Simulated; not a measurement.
# CaO (Fm-3m): V_Ca-P_O, q = −3, part 2 of 2

Aim: the structure, spin and electronic states of V_Ca-P_O in CaO (Fm-3m) with charge −3. The model is a cell of 32 host atoms with 1 site emptied and P put on another atom's site.

Plane-wave PAW DFT, PBEsol; relaxation and single points of a defect supercell at fixed charge in a uniform background.

So far: Set-up; Geometry, PBEsol.

### 2. Geometry, PBEsol (continued)

Level of this step: plane-wave PAW DFT, PBEsol; relaxation of all atoms of a defect supercell at fixed charge in a uniform background.

Relaxation path:

| step | energy less that of the first step (eV) | largest force component (eV/Å) |
| --- | --- | --- |
| 1 | 0.0000 | 2.9833 |
| 2 | -2.1097 | 1.0707 |
| 3 | -2.4347 | 0.5050 |
| 4 | -2.5326 | 0.2295 |
| 5 | -2.5648 | 0.1339 |
| 6 | -2.5765 | 0.0547 |
| 7 | -2.5787 | 0.0314 |
| 8 | -2.5783 | 0.0495 |
| 9 | -2.5798 | 0.0078 |

Relaxation step 8 was tried and not accepted.

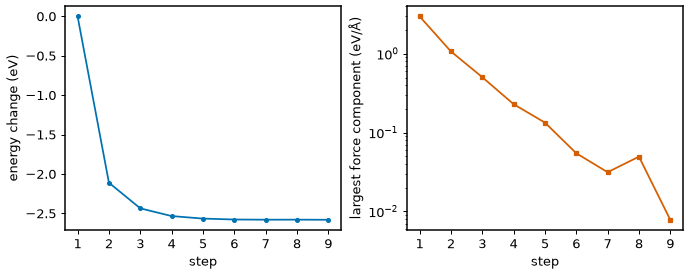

Energy and largest force along the relaxation.

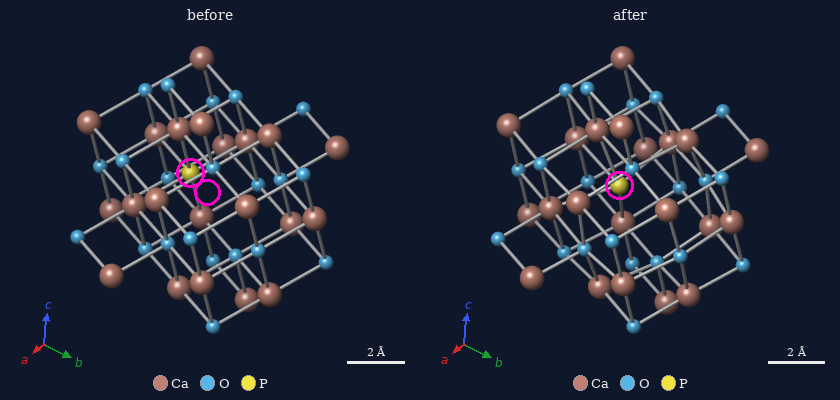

Before and after: the atoms that start within 5 Å of the centre. P17, which moves most, is ringed if it is among them. A ring with no atom in it marks the empty centre.

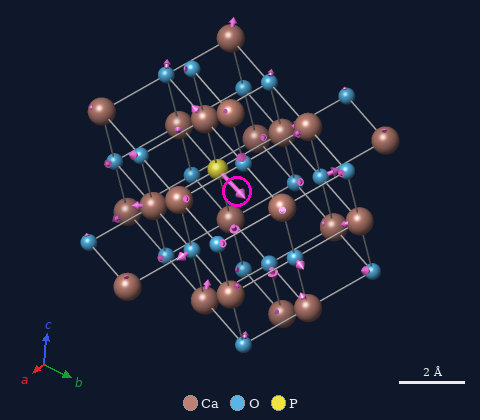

Displacements in the relaxation from the typed sites near the centre, exaggerated, the mean shift taken out; the longest in the cell stands for 0.55 Å. A ring marks the centre wherever it is empty.

The atoms that moved most (Å, from the sites as typed, ahead of the random displacement, the mean shift of all atoms taken out):

| atom | dx | dy | dz | length |
| --- | --- | --- | --- | --- |
| P17 | 0.025 | -0.026 | 0.547 | 0.548 |
| O18 | 0.009 | -0.200 | 0.024 | 0.201 |
| O23 | 0.200 | -0.009 | 0.024 | 0.201 |
| O26 | -0.021 | 0.176 | 0.032 | 0.181 |
| O21 | -0.176 | 0.021 | 0.033 | 0.180 |
| O27 | -0.014 | 0.014 | 0.178 | 0.179 |
| Ca13 | 0.015 | -0.167 | -0.008 | 0.168 |
| Ca3 | 0.167 | -0.015 | -0.007 | 0.167 |

Final coordinates:

```xyz
31
Lattice="-4.7671 4.7671 4.7671 4.7671 -4.7671 4.7671 4.7671 4.7671 -4.7671" Properties=species:S:1:pos:R:3 pbc="T T T"
Ca   -0.1305    0.0399   -0.0507
Ca    4.8359    2.4699   -2.4400
Ca    4.9257   -0.0205   -0.0047
Ca    4.7336   -2.3635    2.3724
Ca    2.3904    4.7643   -2.4104
Ca    2.3307    2.4999   -0.0509
Ca    2.3703   -2.2955    4.7294
Ca   -0.1016    4.7663   -0.0380
Ca    0.0488    2.3219    2.3568
Ca    0.0652   -0.0195    4.7239
Ca    4.6674    2.3017    2.3264
Ca   -2.4271    4.7982    2.4459
Ca   -2.3762    2.2111    4.7623
Ca    2.3723    4.7465    2.3569
Ca    2.3891    2.3049    4.7239
O     2.4447    2.4382   -2.4619
P     2.4006   -0.0314    0.5496
O     2.3842   -2.5887    2.4105
O     7.1534    0.0165   -0.0278
O    -0.1130    2.4833    0.0232
O    -0.1842    0.0160    2.4189
O     4.8229    2.4166   -0.0607
O     4.9587   -0.0143    2.4103
O    -2.4084    2.3678    2.3811
O     2.3534    4.7510   -0.0277
O     2.3542    2.5544    2.4186
O     2.3615    0.0086    4.9479
O    -0.0464    7.0814   -0.0611
O     0.0020    4.7784    2.3812
O     0.0643    2.3058    4.7313
O    -0.0684   -0.0745    7.0720
```

The largest force component ends at 0.0078 eV/Å, within the tolerance of 0.02 eV/Å. The energy fell by 2.58 eV, counted from the randomly displaced start.

The atoms nearest to the centre after the run:

| atom | distance (Å) |
| --- | --- |
| P17 | 0.643 |
| Ca6 | 2.792 |
| Ca1 | 2.805 |
| Ca3 | 2.810 |
| Ca13 | 2.822 |
| O26 | 2.834 |
| O21 | 2.846 |
| O23 | 2.849 |
| O18 | 2.861 |

### 3. Single point on the relaxed structure

This run also reports how far each state near the gap is spread, and the spin density at the nuclei.

qm3_M2.point/input.yaml reads:

```yaml
crystal:
  checkpoint: "../qm3_M2.relax.run"
  host: checkpoint
total_charge: -3
basis:
  ecutwfc: 420
  xc_grid: 2
hamiltonian:
  xc: pbesol
kpoints:
  mp_grid: { grid: [1, 1, 1], shift: [0.25, 0.25, 0.25] }
magnetization:
  spin_polarized: true
  initial_magnetization: 2
  spin_locking: { lock_magnetization: hard }
scf:
  occupations: { method: fermi_dirac, width: 0.01 }
  max_iter: 60
output:
  forces: true
  eigenvalues: true
  charged_corrections:
    epsilon: 3.86
    static_epsilon: 15.74
    defect_position: [0.125, 0.375, 0.25]
  eigenstates: { localisation: true }
  populations: true
  efg: {}
checkpoint:
  read: "../qm3_M2.relax.run"
  write: "../qm3_M2.point.run"
  compress: false
  write_wavefunctions: false
  write_every: 100000
```

Run with:

```bash
> dft run input.yaml --threads 2 --pin off --max-ram 3768MiB --backend cpu --events-out ev --progress --plain --runs-dir out
```

Numbers of over 12 decimals in the logs are rounded to 6 here.

Log:

```text
[...]
crystal.checkpoint: the structure is that of <dir>, a `relax` run, at its step 9: its result, under pbesol at a charge of -3 e; 31 atoms read, 0 with a starting moment; crystal.structure_sha256 for this input is
[...]
Crystal: 31 atoms, lattice volume = 433.344 Å³
Basis set: ecut = 420 eV, 8391 PW (Γ), exchange–correlation on 120×120×120 points (8 copies of the dense FFT grid, shifted against one another)
Bands: 156, of which v1, the nominal top of the filled ones, is band 124 counted from 1 (123 counted from 0)
Symmetry: 1 space group operations
[...]
k-points: 1
[...]
Stability of the state it starts from, as read at its close in the collinear treatment: not read negative (Ritz values of 1 − χ₀K, real part plus size of imaginary part, from 1.1 to 1.7, by its mixing steps under no symmetry); [...]
Starting moments: Σ|m| = 2 μB on 31 of 31 sites; this step starts from the density that it was given
[...]
iter 1 solved again at ethr=4.45e-12 eV; its pass at ethr=3.10e-3 eV (dr2=1.10e-8 eV) is discarded
[...]
SCF iter   2: F=-36076.310772 eV  HF=-36076.310772 eV  |F-HF|=2.89e-9  |Δ(HF+E_count)|=   1.74e-9  Δρ=6.99e-7 (↑6.99e-7 ↓6.87e-7)  dr2=5.25e-9  dr2_m=2.97e-10  M=2.000 μB ∫|m|=2.052 μB  ethr=4.44e-12  ⟨swp⟩=2.0  Hψ=542  notcnv=0
SCF 1 converged in 2 iterations: F = -36076.310772 eV  dr2 = 5.25e-9
[...]
SCF converged after 2 iterations
Magnetization: 2.0000 μB (125.0000 up, 123.0000 down)
Absolute magnetization: 2.0580 μB (∫|ρ↑−ρ↓|, with the PAW one-centre terms)
[...]
Per-site moments (μB) at R_I (Å): [(0.057197, 0.928408), (0.00574619, 0.960627), (0.010490, 0.919087), [... 28 left out ...]
Free energy (F): -36076.310772 eV
[...]
Internal energy: -36076.310772 eV  (E = F + TS)
E sigma→0 (E₀):  -36076.310772 eV
Entropy (-TS):   -0.000000 eV (-0.000 meV/atom)
Fermi energy:    10.742815 (↑ 12.274332, ↓ 9.082423) eV
[...]
--- Forces (eV/Å), atoms counted from 1 ---
  atom   1  Ca     0.00149739    -0.00256017    -0.00451826
  atom   2  Ca     0.00059038     0.00628622    -0.00783230
  atom   3  Ca     0.00119494    -0.00310408    -0.00438693
  [... 2 atoms left out ...]
  atom   6  Ca    -0.00222863     0.00370930    -0.00208873
  [... 4 atoms left out ...]
  atom  11  Ca    -0.00505716    -0.00147364     0.00366711
  [... 1 atom left out ...]
  atom  13  Ca    -0.00182759    -0.00173493    -0.00614313
  [... 3 atoms left out ...]
  atom  17  P      0.00439520     0.00221387     0.00422919
  atom  18  O      0.00125163     0.00077194     0.00577212
  [... 2 atoms left out ...]
  atom  21  O     -0.00544521    -0.00034878     0.00253235
  [... 1 atom left out ...]
  atom  23  O     -0.00191655    -0.00098063     0.00364639
  [... 2 atoms left out ...]
  atom  26  O      0.00017878     0.00286404     0.00338494
  [... 5 atoms left out ...]
  max |Σ_I F_I| component: 2.02e-5 eV/Å
--- PAW observables at the nuclei: V_zz in 10²¹ V/m², potentials from the cell's mean, atoms counted from 1 ---
  atom   1  Ca V_zz =    -4.297377   η = 0.2829   by run symmetry: allowed
            electrostatic potential = -2217.283052 V   contact ρ = 41139.630541 e/Å³   contact ρ_s (e/Å³): all electrons +0.037754, valence +0.143524
  [... 2 lines on atoms farther from the defect left out ...]
  atom   3  Ca V_zz =    -4.448805   η = 0.3516   by run symmetry: allowed
[...]
atom   6  Ca V_zz =    -4.287838   η = 0.2848   by run symmetry: allowed
[...]
atom  11  Ca V_zz =    -1.410744   η = 0.4267   by run symmetry: allowed
[...]
atom  13  Ca V_zz =    -4.454881   η = 0.3496   by run symmetry: allowed
[...]
atom  17  P  V_zz =   +19.054497   η = 0.0713   by run symmetry: allowed
[...]
atom  18  O  V_zz =    -1.588408   η = 0.3067   by run symmetry: allowed
[...]
atom  21  O  V_zz =    -1.840411   η = 0.3427   by run symmetry: allowed
[...]
atom  23  O  V_zz =    -1.590554   η = 0.3053   by run symmetry: allowed
[...]
atom  26  O  V_zz =    -1.843599   η = 0.3444   by run symmetry: allowed
[...]
--- Charged-cell corrections in eV (Makov–Payne, q = -3.000 e, ε = 3.860 of the electrons, 15.740 with the ions) ---
[...]
E_corr1          = +6.407656  (monopole, q²α_M/2εL)
  F Makov-Payne    = n/a  (the rows are of the electrons' constant alone; dft place-levels tells what screens the charge)
[...]
--- Band table (eV) ---
[...]
--- Löwdin populations: 31 sites ---
  site symbol       q [e]    m [muB]
     0     Ca      8.3946     0.0164
     1     Ca      8.3641     0.0007
     2     Ca      8.3890     0.0035
  [... 2 atoms left out ...]
     5     Ca      8.3946     0.0163
  [... 4 atoms left out ...]
    10     Ca      8.3641     0.0007
  [... 1 atom left out ...]
    12     Ca      8.3889     0.0035
  [... 3 atoms left out ...]
    16      P      6.3032     0.7274
    17      O      7.3114     0.0545
  [... 2 atoms left out ...]
    20      O      7.3180     0.0418
  [... 1 atom left out ...]
    22      O      7.3114     0.0544
  [... 2 atoms left out ...]
    25      O      7.3180     0.0418
  [... 5 atoms left out ...]
  spilling = 0.025259 (of n_electrons = 248.000000)
```

Elapsed: 28 s, on 2 threads of Arm Neoverse N1, shared host; peak memory 0.96 GiB.

From eigenstates.tsv, first k-point; energies on the run's zero. The participation number counts the atoms that a state is spread over, of 31; bands count from 0.

| spin | band | energy (eV) | occupation | participation | largest share on | share |
| --- | --- | --- | --- | --- | --- | --- |
| down | 117 | 6.691 | 1.00 | 10.1 | O21 | 0.19 |
| down | 118 | 6.739 | 1.00 | 8.6 | O18 | 0.18 |
| down | 119 | 6.977 | 1.00 | 7.8 | O27 | 0.29 |
| down | 120 | 7.571 | 1.00 | 5.5 | O21 | 0.22 |
| down | 121 | 8.718 | 1.00 | 2.9 | P17 | 0.57 |
| down | 122 | 8.785 | 1.00 | 2.8 | P17 | 0.58 |
| down | 123 | 9.380 | 0.00 | 3.2 | P17 | 0.54 |
| down | 124 | 12.526 | 0.00 | 23.4 | Ca4 | 0.09 |
| down | 125 | 12.569 | 0.00 | 20.8 | Ca6 | 0.09 |
| down | 126 | 12.598 | 0.00 | 20.8 | Ca12 | 0.11 |
| down | 127 | 12.631 | 0.00 | 23.3 | Ca13 | 0.08 |
| up | 119 | 6.848 | 1.00 | 8.0 | O27 | 0.30 |
| up | 120 | 7.452 | 1.00 | 5.6 | O21 | 0.22 |
| up | 121 | 8.442 | 1.00 | 3.5 | P17 | 0.51 |
| up | 122 | 8.496 | 1.00 | 3.0 | P17 | 0.57 |
| up | 123 | 8.546 | 1.00 | 3.3 | P17 | 0.53 |
| up | 124 | 12.106 | 1.00 | 11.9 | Ca12 | 0.16 |
| up | 125 | 12.443 | 0.00 | 18.1 | Ca12 | 0.14 |
| up | 126 | 12.487 | 0.00 | 19.6 | P17 | 0.08 |
| up | 127 | 12.514 | 0.00 | 23.6 | Ca3 | 0.08 |
| up | 128 | 12.579 | 0.00 | 26.3 | Ca13 | 0.06 |
| up | 129 | 12.678 | 0.00 | 24.9 | Ca4 | 0.09 |

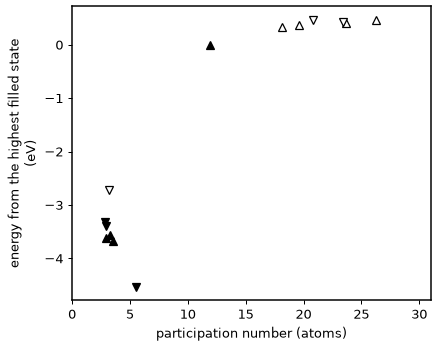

States next to the filling edge at the first k-point: energy against spread. Filled marks are occupied, open marks empty; triangles up and down are the spins.

Under PBEsol at one point at (¼, ¼, ¼), the highest filled state is spin up, spread over 12 of 31 atoms, and the lowest empty one, 2.73 eV below it, is spin down, spread over 3 of 31 atoms.

Valence electrons by atom (Löwdin), nearest atoms first, with the excess over far atoms of the same element, which can also hold differences between inequivalent host sites (the log counts sites from 0):

| atom | distance from the centre (Å) | electrons | excess |
| --- | --- | --- | --- |
| P17 | 0.64 | 6.303 | - |
| Ca6 | 2.79 | 8.395 | 0.039 |
| Ca1 | 2.80 | 8.395 | 0.039 |
| Ca3 | 2.81 | 8.389 | 0.033 |
| Ca13 | 2.82 | 8.389 | 0.033 |
| O26 | 2.83 | 7.318 | -0.010 |
| O21 | 2.85 | 7.318 | -0.010 |
| O23 | 2.85 | 7.311 | -0.017 |

The largest moments in the atoms' spheres: P17 0.39, Ca12 0.09, Ca4 0.06, Ca6 0.06, Ca1 0.06, O18 0.06 μB.

Isotropic hyperfine couplings from the contact spin densities (Fermi contact term with core polarisation, no dipolar part), the largest:

| atom | isotope | distance from the centre (Å) | contact spin density (e/Å³) | A (MHz) |
| --- | --- | --- | --- | --- |
| P17 | 31P | 0.64 | 0.838 | 112.5 |
| Ca12 | 43Ca | 3.51 | 0.544 | -12.1 |
| O18 | 17O | 2.86 | 0.152 | -6.8 |
| O23 | 17O | 2.85 | 0.151 | -6.8 |
| O21 | 17O | 2.85 | 0.0815 | -3.7 |
| O26 | 17O | 2.83 | 0.0813 | -3.6 |
| O20 | 17O | 3.71 | 0.0507 | -2.3 |
| Ca4 | 43Ca | 3.54 | 0.0898 | -2.0 |
| O31 | 17O | 4.40 | 0.0386 | -1.7 |
| O16 | 17O | 4.39 | 0.0382 | -1.7 |

From the caveats of place-levels on the PBEsol run of this state at one point at (¼, ¼, ¼), each cut to its opening words:

- charge −3 (2 μB): how wide its charge is, is not read beside other atoms or cores, and a band state would take no correction
- charge −3 (2 μB): its alignment with the host at atomic sites is doubtful: the mean over the far sites moves by -0.1808 eV from their farther parts to their nearer, more than [...]
- charge −3 (2 μB): the far atoms show a dipole or second moment of the defect's charge, for which the correction takes or leaves out 2.959 eV: further moments aren't read, and [...]
- charge −3 (2 μB): its moments are held at its close (magnetization.spin_locking), by a field of 1.363 eV a Bohr magneton, and its energy and levels are of the state that this [...]
- charge −3 (2 μB): flagged: stability check not made

### 4. Results

- charge: −3
- total moment: 2.00 μB, locked in the input
- energy over the lowest state of this charge, uncorrected: 3.03 eV
- energy gained in the first finished relaxation of this state as set up: 2.58 eV, from the randomly displaced start
- largest displacement from the ideal sites: 0.55 Å
- atoms nearest to the centre: P 0.64, Ca 2.79, Ca 2.80, Ca 2.81, Ca 2.82, O 2.83, O 2.85, O 2.85, O 2.86 Å
- correction by place-levels, image charge and alignment (PBEsol): 2.22 eV
- highest filled state at the first k-point: spin up, spread over 12 of 31 atoms
- lowest empty state at the first k-point: 2.73 eV below it, spin down, spread over 3 of 31 atoms
- largest contact hyperfine coupling: 113 MHz (31P, P17)

In words: At charge −3 the cell relaxes by 2.58 eV from its start (a figure that depends in part on that start) in its first finished relaxation; after the last one (PBEsol) atoms stand up to 0.55 Å from the ideal sites; at the first k-point the highest filled state is spread over 12 of 31 atoms and the lowest empty one lies 2.73 eV below it. place-levels (PBEsol) holds charge −3 at 0 μB (lowest) and 2 μB (2.94 eV over the lowest), and puts (−2/−3) at 2.54 eV (no change of the lowest state) above the valence top, with a gap of 3.54 eV. Another run of this charge, with another spin or start, lies 3.03 eV lower under PBEsol at one point at (¼, ¼, ¼), so this is not the ground state. The energy fell by 2.580 eV from the randomly displaced start; against the sites as typed, P17 ends farthest off, by 0.55 Å, once the mean shift is taken out. Keep in mind: one k-point off the zone centre stands for the whole zone; the images are only 8.3 Å apart; PBEsol makes the gap too small and tends to spread out bound carriers.

[Logs are printed without paths, hosts, clocks, repeated set-up lines and the standing remarks that a program may print on its own settings, such as how far it seeks lower states.]

[Hosts, paths, dates, database ids (printed as entryN), source tags and the programs' standing remarks are cut or masked in the printed files.]

[A defect's name tells the site on which it was built; relaxed atoms can leave that site.]

[For some hosts the program warned that the k-mesh of the response run may be too coarse for force constants and the static dielectric constant; such warnings are not shown here.]
